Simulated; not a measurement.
# Band gap of ZrO2 (P4_2/nmc) from density functionals to GW

Wanted: a ladder of band gaps for ZrO2 (P4_2/nmc), from density functionals to G0W0.

Program: an electronic-structure code. Level of theory: density functionals, hybrids and G0W0, plane waves, PAW. Results are calculated unless marked as measured.

**1. The starting structure**

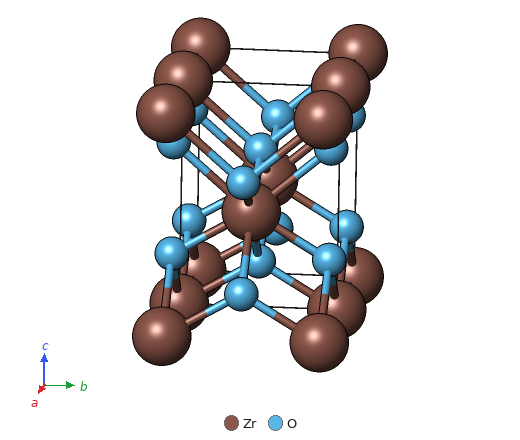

Start, viewed slightly off an axis; zirconium brown, oxygen blue. 2×1×1 cells are drawn. Some periodic images of atoms are drawn too.

The cell and positions come from the Crystallography Open Database and are kept as given unless a step says otherwise. This is not the form that ZrO2 usually takes at ambient conditions.

The logs state that the PAW files were generated under PBE.

**2. PBE on the 6×6×4 mesh**

Levels along a band path and on the mesh show where this functional puts the band edges.

This step: DFT, PBE, plane waves, PAW; PAW set soft_1.

Contents of input.yaml:

```yaml
crystal:
  lattice:
    - [3.5961, 0.0, 0.0]
    - [0.0, 3.5961, 0.0]
    - [0.0, 0.0, 5.177]
  atoms:
    - { symbol: Zr, position: [0.0, 0.0, 0.0] }
    - { symbol: Zr, position: [0.5, 0.5, 0.5] }
    - { symbol: O, position: [0.0, 0.5, 0.203] }
    - { symbol: O, position: [0.0, 0.5, 0.703] }
    - { symbol: O, position: [0.5, 0.0, 0.297] }
    - { symbol: O, position: [0.5, 0.0, 0.797] }
kpoints:
  mp_grid: { grid: [6, 6, 4] }
  band_path:
    path:
      - [[0.0, 0.0, 0.0], [0.0, 0.5, 0.0], [0.5, 0.5, 0.0], [0.0, 0.0, 0.0], [0.0, 0.0, 0.5], [0.0, 0.5, 0.5], [0.5, 0.5, 0.5], [0.0, 0.0, 0.5]]
      - [[0.0, 0.5, 0.0], [0.0, 0.5, 0.5]]
      - [[0.5, 0.5, 0.0], [0.5, 0.5, 0.5]]
    npoints: 10
hamiltonian:
  xc: pbe
  pseudopotentials: { kind: paw, paw: { folder: soft_1 } }
scf:
  occupations: { method: fermi_dirac, width: 0.02 }
  n_extra_bands: 6
output:
  eigenvalues: true
  write_density: true
  write_potential: true
  elf: true
  volumetric_format: npy
```

Command:

```bash
$ dft run input.yaml --threads 4 --pin off --max-ram 138240MiB --backend cuda --events-out ev --progress --plain --runs-dir out --devices 1 --max-vram 26GiB
```

Numbers of over 12 decimals in the logs are rounded to 6 here.

Output:

```text
scf.n_extra_bands = 6 over 24 filled bands (N_el = 48.0): the run solves 30 bands
GPUs: using 1 of 1 available (devices: 1).
Engine: dft, x86_64-unknown-linux-gnu
Pseudopotentials: kind: paw
Pseudopotential: Zr, paw, valence charge 12, recommended cutoff 420 eV (normal), soft_1/Zr.paw
Pseudopotential: O, paw, valence charge 6, recommended cutoff 420 eV (normal), soft_1/O.paw
Functional definition: PBE
  parameter kappa = 0.804
  parameter beta = 0.066725
  exchange = pbe_x(kappa = kappa, mu = beta*pi^2/3)
  correlation = pbe_c(beta = beta)
device memory: the entry about to start is reckoned to put 1.2 GiB on a device that reports 31.2 GiB free (of which the cap on the GPU budget leaves the run 26.0 GiB)
GPU FFT provider: cuFFT
GPU libraries: cuBLAS 13.8.2, cuFFT 12.4.0, cuSOLVER 12.3.4
Crystal: 6 atoms, lattice volume = 66.949 Å³
Basis set: ecut = 420 eV, 1297 PW (Γ)
Bands: 30, of which v1, the nominal top of the filled ones, is band 24 counted from 1 (23 counted from 0)
Symmetry: 16 space group operations
Space group: P42/nmc (ITA 137), of the structure as read, at distance tolerance 4.1e-5 Å
k-points: 30 of 144
Non-local potential: Zr, projectors of the file, l = 0: 3, l = 1: 2, l = 2: 2, l = 3: 1
Non-local potential: O, projectors of the file, l = 0: 2, l = 1: 2, l = 2: 1
PAW form: soft (Blöchl's): semilocal exchange-correlation on the pseudo side does not see the compensation charge
PAW one-centre angular grid: Zr, 590 points (default); XC on 64 Gauss nodes
PAW one-centre angular grid: O, 110 points (default); XC on 64 Gauss nodes
Initial density: superposition of atomic densities (chi_scale 0.1, normalization cell, long waves kept (reshape's long-wave potential 0.00 eV rms))
Initial wavefunctions: pseudopotential atomic-orbital guess
GPU buffer pool allocated for 22500 grid points (all kernels)
GPU transforms: local potential and band sums: pruned to the plane-wave sphere, on 25×25×36
Functional: x = pbe(κ = 0.804, μ = 0.219515), c = pbe(β = 0.066725)
SCF iter   1: F=—  HF=-10648.066579 eV  |F-HF|=—  |Δ(HF+E_count)|=         —  Δρ=5.97e-2  dr2=2.22e0  ethr=3.10e-3  ⟨swp⟩=5.9  Hψ=3722  notcnv=0
preconditioner: auto → Resta (q_TF=auto, 2.581 Å⁻¹)  ε∞=4.2  [insulator: Δε(μ)=4.253 eV  Ē_g=16.939 eV  σ=0.020 eV  W_gap=1.00  n_scr=20 (ndim 8)  ℏωp=30.1 eV  f_vac=0.000  D(μ)=0.00/eV (n_scr^D=0)  ε∞_Penn≈4.2]
SCF iter   2: F=—  HF=-10647.873107 eV  |F-HF|=—  |Δ(HF+E_count)|=   1.93e-1  Δρ=3.41e-2  dr2=5.39e-1  ethr=3.10e-3  ⟨swp⟩=2.3  Hψ=1568  notcnv=0  defer=56
SCF iter   3: F=—  HF=-10647.878331 eV  |F-HF|=—  |Δ(HF+E_count)|=   5.22e-3  Δρ=1.46e-2  dr2=1.74e-1  ethr=1.12e-3  ⟨swp⟩=2.1  Hψ=1323  notcnv=0  defer=60
SCF iter   4: F=—  HF=-10647.869616 eV  |F-HF|=—  |Δ(HF+E_count)|=   8.72e-3  Δρ=3.23e-3  dr2=6.31e-3  ethr=3.62e-4  ⟨swp⟩=2.0  Hψ=1440  notcnv=0  defer=60
SCF iter   5: F=—  HF=-10647.875597 eV  |F-HF|=—  |Δ(HF+E_count)|=   5.98e-3  Δρ=6.39e-4  dr2=2.53e-4  ethr=1.31e-5  ⟨swp⟩=2.0  Hψ=1315  notcnv=0  defer=60
SCF iter   6: F=—  HF=-10647.875883 eV  |F-HF|=—  |Δ(HF+E_count)|=   2.86e-4  Δρ=1.38e-4  dr2=8.98e-6  ethr=5.28e-7  ⟨swp⟩=2.4  Hψ=1446  notcnv=0  defer=60
SCF iter   7: F=—  HF=-10647.875938 eV  |F-HF|=—  |Δ(HF+E_count)|=   5.51e-5  Δρ=1.63e-5  dr2=9.51e-8  ethr=2.08e-10  ⟨swp⟩=7.5  Hψ=3854  notcnv=0
SCF iter   8: F=-10647.875939 eV  HF=-10647.875939 eV  |F-HF|=7.73e-9  |Δ(HF+E_count)|=   4.34e-7  Δρ=2.22e-6  dr2=1.54e-9  ethr=1.98e-10  ⟨swp⟩=1.8  Hψ=2857  notcnv=0
SCF 1 converged in 8 iterations: F = -10647.875939 eV  dr2 = 1.54e-9
[...]
device memory: the entry about to start is reckoned to put 2.5 GiB on a device that reports 31.1 GiB free (of which the cap on the GPU budget leaves the run 26.0 GiB)
NSCF: frozen V_eff on 93 k-points, pencils in batches of 32, up to order 132
SCF converged after 8 iterations
Free energy (F): -10647.875939 eV
Harris-Foulkes:  -10647.875939 eV  (|F-HF|=7.73e-9)
Internal energy: -10647.875939 eV  (E = F + TS)
E sigma→0 (E₀):  -10647.875939 eV
Fermi energy:    13.297099 eV
--- Per-component energies (eV) ---
  E_band       = -138.526484
  E_kinetic    = 1313.153124
  E_local      = -2271.389211  (includes V_loc(G=0)·N_el)
  E_nonlocal   = 353.002097
  E_hartree    = 782.456362
  E_xc         = -600.686844
  E_vxc        = -737.499555  (∫ρ·V_xc dr)
  E_paw        = -6577.544146  (= ΣΔE_a)
  E_vpaw       = -360.708965  (= ΣTr[D̂ρ^β])
  E_aug_tail   = 0.003083  (compensation charges beyond the density's cutoff)
  E_ewald      = -3646.870405
  E_smearing   = -0.000000  (= −TS)
  E_closure    = 0.000000  (closes the sum)
  Σ components = -10647.875939   (vs F -10647.875939, Δ=0.00e0)
--- Band table (eV; the first three rows and the last of 30) ---
  k-point 0: bands = [... 20 lower, 10.7261, 11.1513, 11.1513, 11.1525, 15.2874, 15.8091, 16.3963, 16.5369, ... 2 higher]
  k-point 1: bands = [... 20 lower, 10.4524, 10.4524, 11.1948, 11.1948, 15.4442, 16.0376, 16.3215, 16.4661, ... 2 higher]
  k-point 2: bands = [... 20 lower, 10.7685, 10.7685, 11.2379, 11.2379, 15.8543, 15.8543, 16.4266, 16.4266, ... 2 higher]
  k-point 29: bands = [... 20 lower, 9.8833, 9.8833, 11.2333, 11.2333, 16.4406, 16.4406, 16.8489, 16.8489, ... 2 higher]
```

The job ended after 3.4 s (1 × NVIDIA H100 80GB HBM3 (shared by 3 runs) with 4 threads of AMD EPYC 7R13 (Zen 3), shared host; peak memory 0.92 GiB; 3.3 s of CPU time).

In the SCF lines HF is the Harris–Foulkes energy and dr2 the Hartree energy of the density residual, in eV; the loop may stop once dr2 is under the threshold and the program's other checks hold. Hψ counts applications of the Hamiltonian.

Numbers from this step:

| Property | Result |
| --- | --- |
| filled bands | 24 |
| gap | 4.019 eV |
| valence top at | k = (0.200, 0.200, 0.000) |
| conduction bottom at | Γ |
| least direct gap | 4.135 eV |

Over mesh and path the gap is 4.019 eV, from k = (0.200, 0.200, 0.000) to k = Γ. The least direct gap found is 4.135 eV, at k = Γ. On the 6×6×4 mesh alone the same run gives 4.034 eV, so that mesh misses an edge of PBE: 4.034 − 4.019 = +0.015 eV.

**3. PBE+SOC on the 6×6×4 mesh**

This run has two-component orbitals with spin-orbit coupling.

This step: DFT, PBE with spin-orbit coupling, plane waves, PAW; PAW set soft_1.

input.yaml, the sections that differ from step 2:

```yaml
kpoints:
  mp_grid: { grid: [6, 6, 4] }
  band_path:
    path:
      - [0.0, 0.0, 0.0]
      - [0.0, 0.5, 0.0]
      - [0.5, 0.5, 0.0]
      - [0.0, 0.0, 0.5]
      - [0.0, 0.5, 0.5]
      - [0.5, 0.5, 0.5]
      - [0.2, 0.2, 0.0]
    npoints: 1
hamiltonian:
  xc: pbe
  pseudopotentials: { kind: paw_fr, paw: { folder: soft_1 } }
scf:
  occupations: { method: fixed }
  n_extra_bands: 12
magnetization:
  noncollinear: true
  spin_orbit: true
# crystal, output: as in step 2
```

Output:

```text
[...]
GPUs: using 1 of 1 available (devices: 1).
[...]
non-collinear run that drives no moment, with spin-orbit: no starting moment large enough to seed its density (crystal.atoms[].spin), no starting occupations that ask for one, no magnetisation constraint and no magnetic field, so the semilocal B_xc is pinned to zero
[...]
GPU FFT provider: cuFFT
GPU libraries: cuBLAS 13.8.2, cuFFT 12.4.0, cuSOLVER 12.3.4
Crystal: 6 atoms, lattice volume = 66.949 Å³
Basis set: ecut = 420 eV, 1297 PW (Γ)
Bands: 60, of which v1, the nominal top of the filled ones, is band 48 counted from 1 (47 counted from 0)
Symmetry: 16 space group operations + 16 with time reversal
[...]
k-points: 30 of 144
Projection manifold: j_resolved (fully-relativistic pseudo-atomic orbitals)
[...]
GPU buffer pool allocated for 22500 grid points (all kernels)
[...]
site 1: m = (+0.0000, +0.0000, +0.0000) μB, |m| = 0.0000 μB  (R = 0.86 Å)
  site 2: m = (+0.0000, +0.0000, +0.0000) μB, |m| = 0.0000 μB  (R = 0.86 Å)
  site 3: m = (+0.0000, +0.0000, +0.0000) μB, |m| = 0.0000 μB  (R = 0.86 Å)
  site 4: m = (+0.0000, +0.0000, +0.0000) μB, |m| = 0.0000 μB  (R = 0.86 Å)
  site 5: m = (+0.0000, +0.0000, +0.0000) μB, |m| = 0.0000 μB  (R = 0.86 Å)
Free energy (F): -10649.590702 eV
[...]
Internal energy: -10649.590702 eV  (E = F + TS)
E sigma→0 (E₀):  -10649.590702 eV
Fermi energy:    11.256694 eV
[...]
--- Band table (eV; the first three rows and the last of 30) ---
  k-point 0: bands = [... 44 lower, 11.1601, 11.1601, 11.1693, 11.1693, 15.2894, 15.2894, 15.8105, 15.8105, ... 8 higher]
  k-point 1: bands = [... 44 lower, 11.1883, 11.1883, 11.2023, 11.2023, 15.4462, 15.4462, 16.0389, 16.0389, ... 8 higher]
  k-point 2: bands = [... 44 lower, 11.2387, 11.2387, 11.2387, 11.2387, 15.8561, 15.8561, 15.8561, 15.8561, ... 8 higher]
  k-point 29: bands = [... 44 lower, 11.2335, 11.2335, 11.2335, 11.2335, 16.4393, 16.4393, 16.4393, 16.4393, ... 8 higher]
[key lines of the parts left out:]
SCF converged after 8 iterations
Magnetization: |M| = 0.0000 μB,  M = (+0.0000, +0.0000, +0.0000) μB
```

Elapsed: 11 s, on 1 × NVIDIA H100 80GB HBM3 (shared by 3 runs) with 4 threads; peak memory 0.96 GiB; 18 s of CPU time.

This step gave:

```
gap                  : 4.018 eV
valence top at       : k = (0.200, 0.200, 0.000)
conduction bottom at : Γ
least direct gap     : 4.120 eV
```

Over mesh and listed points the gap is 4.018 eV, from k = (0.200, 0.200, 0.000) to k = Γ. The least direct gap found is 4.120 eV, at k = Γ. On the 6×6×4 mesh alone the same run gives 4.033 eV, so that mesh misses an edge of PBE+SOC: 4.033 − 4.018 = +0.015 eV. PBE+SOC against PBE: 4.018 − 4.019 = −0.001 eV, with the same mesh, set of files (read in its fully relativistic form for the spin-orbit run) and cutoff, and both edges at the same k points. The spin-orbit run sees mesh and listed points alone, so its gap is an upper bound: the coupling can move an edge off these points, and the change over the zone, its sign included where it is small, is not known.

**4. HSE06 on the 4×4×4 mesh**

HSE06 mixes in a quarter of exact exchange at short range.

This step: DFT, HSE06, plane waves, PAW; PAW set soft_1.

input.yaml, as its differences from that of step 3:

```diff
@@ -13,3 +13,3 @@
 kpoints:
-  mp_grid: { grid: [6, 6, 4] }
+  mp_grid: { grid: [4, 4, 4] }
   band_path:
@@ -25,15 +25,8 @@
 hamiltonian:
-  xc: pbe
-  pseudopotentials: { kind: paw_fr, paw: { folder: soft_1 } }
+  xc: hse06
+  pseudopotentials: { kind: paw, paw: { folder: soft_1 } }
 scf:
   occupations: { method: fixed }
-  n_extra_bands: 12
-magnetization:
-  noncollinear: true
-  spin_orbit: true
+  n_extra_bands: 6
 output:
   eigenvalues: true
-  write_density: true
-  write_potential: true
-  elf: true
-  volumetric_format: npy
```

Output:

```text
[...]
GPUs: using 1 of 1 available (devices: 1).
[...]
davidson cushion auto → on  (no smearing: the cushion is to keep the highest requested band from converging to the state above it; pin scf.eigensolver.cushion to override)
[...]
GPU FFT provider: cuFFT
GPU libraries: cuBLAS 13.8.2, cuFFT 12.4.0, cuSOLVER 12.3.4
Crystal: 6 atoms, lattice volume = 66.949 Å³
Basis set: ecut = 420 eV, 1297 PW (Γ)
[...]
Fermi energy:    10.206437 eV
[...]
--- Band table (eV; the first three rows and the last of 18) ---
  k-point 0: bands = [... 20 lower, 9.6953, 10.0806, 10.1119, 10.1119, 15.8872, 16.3880, 17.0373, 17.2866, ... 2 higher]
  k-point 1: bands = [... 20 lower, 9.3231, 9.3231, 10.1592, 10.1592, 16.0615, 16.6415, 17.0432, 17.1241, ... 2 higher]
  k-point 2: bands = [... 20 lower, 9.6487, 9.6487, 10.2064, 10.2064, 16.5189, 16.5189, 17.0808, 17.0808, ... 2 higher]
  k-point 17: bands = [... 20 lower, 8.7560, 8.7560, 10.2016, 10.2016, 17.1497, 17.1497, 17.5264, 17.5264, ... 2 higher]
[key lines of the parts left out:]
Free energy (F): -10652.233228 eV
```

Run time: 11 s. Hardware: 1 × NVIDIA H100 80GB HBM3 (shared by 3 runs) with 4 threads; peak memory 1.3 GiB; 19 s of CPU time.

This step gave:

| Quantity | Value |
| --- | --- |
| gap | 5.681 eV |
| valence top at | Z |
| conduction bottom at | Γ |
| least direct gap | 5.775 eV |
| exact-exchange fraction | 0.25 |

Over mesh and listed points the gap is 5.681 eV, from k = (0.000, 0.000, 0.500) to k = Γ. The least direct gap found is 5.775 eV, at k = Γ. HSE06 against PBE: 5.681 − 4.019 = +1.662 eV. The runs also differ in mesh (6×6×4 and 4×4×4), and the valence top lies at another k point, so how much of this comes from the functional alone is not known.

**5. HSE06+SOC on the 4×4×4 mesh**

This step: DFT, HSE06 with spin-orbit coupling, plane waves, PAW; PAW set soft_1.

input.yaml, as its differences from that of step 4:

```diff
@@ -26,6 +26,9 @@
   xc: hse06
-  pseudopotentials: { kind: paw, paw: { folder: soft_1 } }
+  pseudopotentials: { kind: paw_fr, paw: { folder: soft_1 } }
 scf:
   occupations: { method: fixed }
-  n_extra_bands: 6
+  n_extra_bands: 12
+magnetization:
+  noncollinear: true
+  spin_orbit: true
 output:
```

Output:

```text
[...]
GPUs: using 1 of 1 available (devices: 1).
[...]
GPU FFT provider: cuFFT
GPU libraries: cuBLAS 13.8.2, cuFFT 12.4.0, cuSOLVER 12.3.4
Crystal: 6 atoms, lattice volume = 66.949 Å³
Basis set: ecut = 420 eV, 1297 PW (Γ)
Bands: 60, of which v1, the nominal top of the filled ones, is band 48 counted from 1 (47 counted from 0)
Symmetry: 16 space group operations + 16 with time reversal
[...]
--- Band table (eV; the first three rows and the last of 18) ---
  k-point 0: bands = [... 44 lower, 10.1186, 10.1186, 10.1227, 10.1227, 15.8895, 15.8895, 16.3898, 16.3898, ... 8 higher]
  k-point 1: bands = [... 44 lower, 10.1522, 10.1522, 10.1682, 10.1682, 16.0639, 16.0639, 16.6431, 16.6431, ... 8 higher]
  k-point 2: bands = [... 44 lower, 10.2078, 10.2078, 10.2078, 10.2078, 16.5211, 16.5211, 16.5211, 16.5211, ... 8 higher]
  k-point 17: bands = [... 44 lower, 10.2021, 10.2021, 10.2021, 10.2021, 17.1488, 17.1488, 17.1488, 17.1488, ... 8 higher]
[key lines of the parts left out:]
Magnetization: |M| = 0.0000 μB,  M = (+0.0000, +0.0000, +0.0000) μB
Free energy (F): -10650.347594 eV
Fermi energy:    10.207791 eV
```

The job ended after 38 s (1 × NVIDIA H100 80GB HBM3 (shared by 3 runs) with 4 threads; peak memory 1.8 GiB).

This step gave:

| Item | Value |
| --- | --- |
| gap | 5.680 eV |
| valence top at | k = (0.200, 0.200, 0.000) |
| conduction bottom at | Γ |
| least direct gap | 5.767 eV |
| exact-exchange fraction | 0.25 |

Over mesh and listed points the gap is 5.680 eV, from k = (0.200, 0.200, 0.000) to k = Γ. The least direct gap found is 5.767 eV, at k = Γ. On the 4×4×4 mesh alone the same run gives 5.682 eV, so that mesh misses an edge of HSE06+SOC: 5.682 − 5.680 = +0.002 eV. HSE06+SOC against HSE06: 5.680 − 5.681 = −0.001 eV. Mesh, set of files and cutoff are the same, but the valence top lies at another k point, so this need not be the shift of one pair of states. The spin-orbit run sees mesh and listed points alone, so its gap is an upper bound: the coupling can move an edge off these points, and the change over the zone, its sign included where it is small, is not known.

**6. G0W0@PBE, 6×6×4 mesh, 1126 empty bands, screening to 380 eV, hard PAW files**

G0W0 replaces the xc potential by a self-energy built once from the orbitals of the start. Levels are corrected in the window of bands that the input names, at points of the mesh.

This step: G0W0 on PBE, plane waves, PAW.

Contents of input.yaml:

```yaml
crystal:
  lattice:
    - [3.5961, 0.0, 0.0]
    - [0.0, 3.5961, 0.0]
    - [0.0, 0.0, 5.177]
  atoms:
    - { symbol: Zr, position: [0.0, 0.0, 0.0] }
    - { symbol: Zr, position: [0.5, 0.5, 0.5] }
    - { symbol: O, position: [0.0, 0.5, 0.203] }
    - { symbol: O, position: [0.0, 0.5, 0.703] }
    - { symbol: O, position: [0.5, 0.0, 0.297] }
    - { symbol: O, position: [0.5, 0.0, 0.797] }
kpoints:
  mp_grid: { grid: [6, 6, 4] }
hamiltonian:
  xc: pbe
  pseudopotentials: { kind: paw, source: dft }
scf:
  occupations: { method: fixed }
gw:
  n_empty_bands: 1126
  ecut_chi: 380
  qp_bands: [v2, c2]
  qp_kpoints: band_edges
  screening: { model: contour_deformation }
```

Output:

```text
GPUs: using 1 of 1 available (devices: 1).
[...]
GPU FFT provider: cuFFT
GPU libraries: cuBLAS 13.8.2, cuFFT 12.4.0, cuSOLVER 12.3.4
Crystal: 6 atoms, lattice volume = 66.949 Å³
Basis set: ecut = 930 eV, 4265 PW (Γ)
Bands: 30, of which v1, the nominal top of the filled ones, is band 24 counted from 1 (23 counted from 0)
Symmetry: 16 space group operations
[...]
k-points: 30 of 144
[...]
1    26     15.9930   -11.3517    -5.4459   -17.3966  0.7904    16.5959    16.5920  root
[...]
29    23     11.1903   -26.1806     3.8890   -21.2588  0.7549    10.1448    10.1575  root
    29    24     11.1903   -26.1806     3.8890   -21.2588  0.7549    10.1448    10.1575  root
    29    25     16.4009   -11.4214    -6.1155   -18.2799  0.7818    17.1512    17.1439  root
    29    26     16.4009   -11.4214    -6.1155   -18.2799  0.7818    17.1512    17.1439  root
[key lines of the parts left out:]
SCF converged after 8 iterations
Free energy (F): -10649.101812 eV
Fermi energy:    11.213042 eV
```

Elapsed: 6.4 min, on 1 × NVIDIA H100 80GB HBM3 (shared by 3 runs) with 4 threads; peak memory 9.2 GiB; 13 min of CPU time.

Numbers from this step:

- bands summed: 1150
- RPA ε∞ on this mesh (eigenvalues): 4.922, 5.482, 5.482
- plane waves in the screening matrix: 1109
- G0W0 gap over the corrected points: 5.752 eV
- k of the valence top: 0.1667, 0.1667, 0
- k of the conduction bottom: 0, 0, 0
- starting gap on the mesh: 4.027 eV
- Z at the valence top: 0.7523
- Z at the conduction bottom: 0.8023
- least direct G0W0 gap over the corrected points: 5.853 eV

Over 25 of 30 irreducible mesh points the G0W0 gap is 5.752 eV, from k = (0.167, 0.167, 0.000) to k = Γ. The PBE gap of this run on the mesh is 4.027 eV. The two states that bound the G0W0 gap lie that far apart at the start, so the correction of the gap is 5.752 − 4.027 = +1.725 eV.

(Continued in part 2 of 2.)

[Paths, hosts, dates, memory and timing lines, banners, echoed tables and standing remarks are left out of the program output.]

[Logs are printed without paths, hosts, clocks, repeated set-up lines and the standing remarks that a program may print on its own settings, such as how far it seeks lower states.]

[Runs of the session that timed out or met a known fault of the program may be left out.]

[Cells called generated may have been cut or substituted from an entry of the Crystallography Open Database or the Materials Project.]

[Hosts, paths, dates, database ids (printed as entryN), source tags and the programs' standing remarks are cut or masked in the printed files.]

[Where an RPA ε∞ is given, it is that of the G0W0 mesh and is not shown converged in it. Names of k-points follow the symmetry that the program found, which can be lower than the space group named. Band edges on a path are those of the sampled points; other points can move an edge, and change direct to indirect where valleys lie close.]

[Hybrid gaps are those of their k-mesh and are not shown converged in it.]
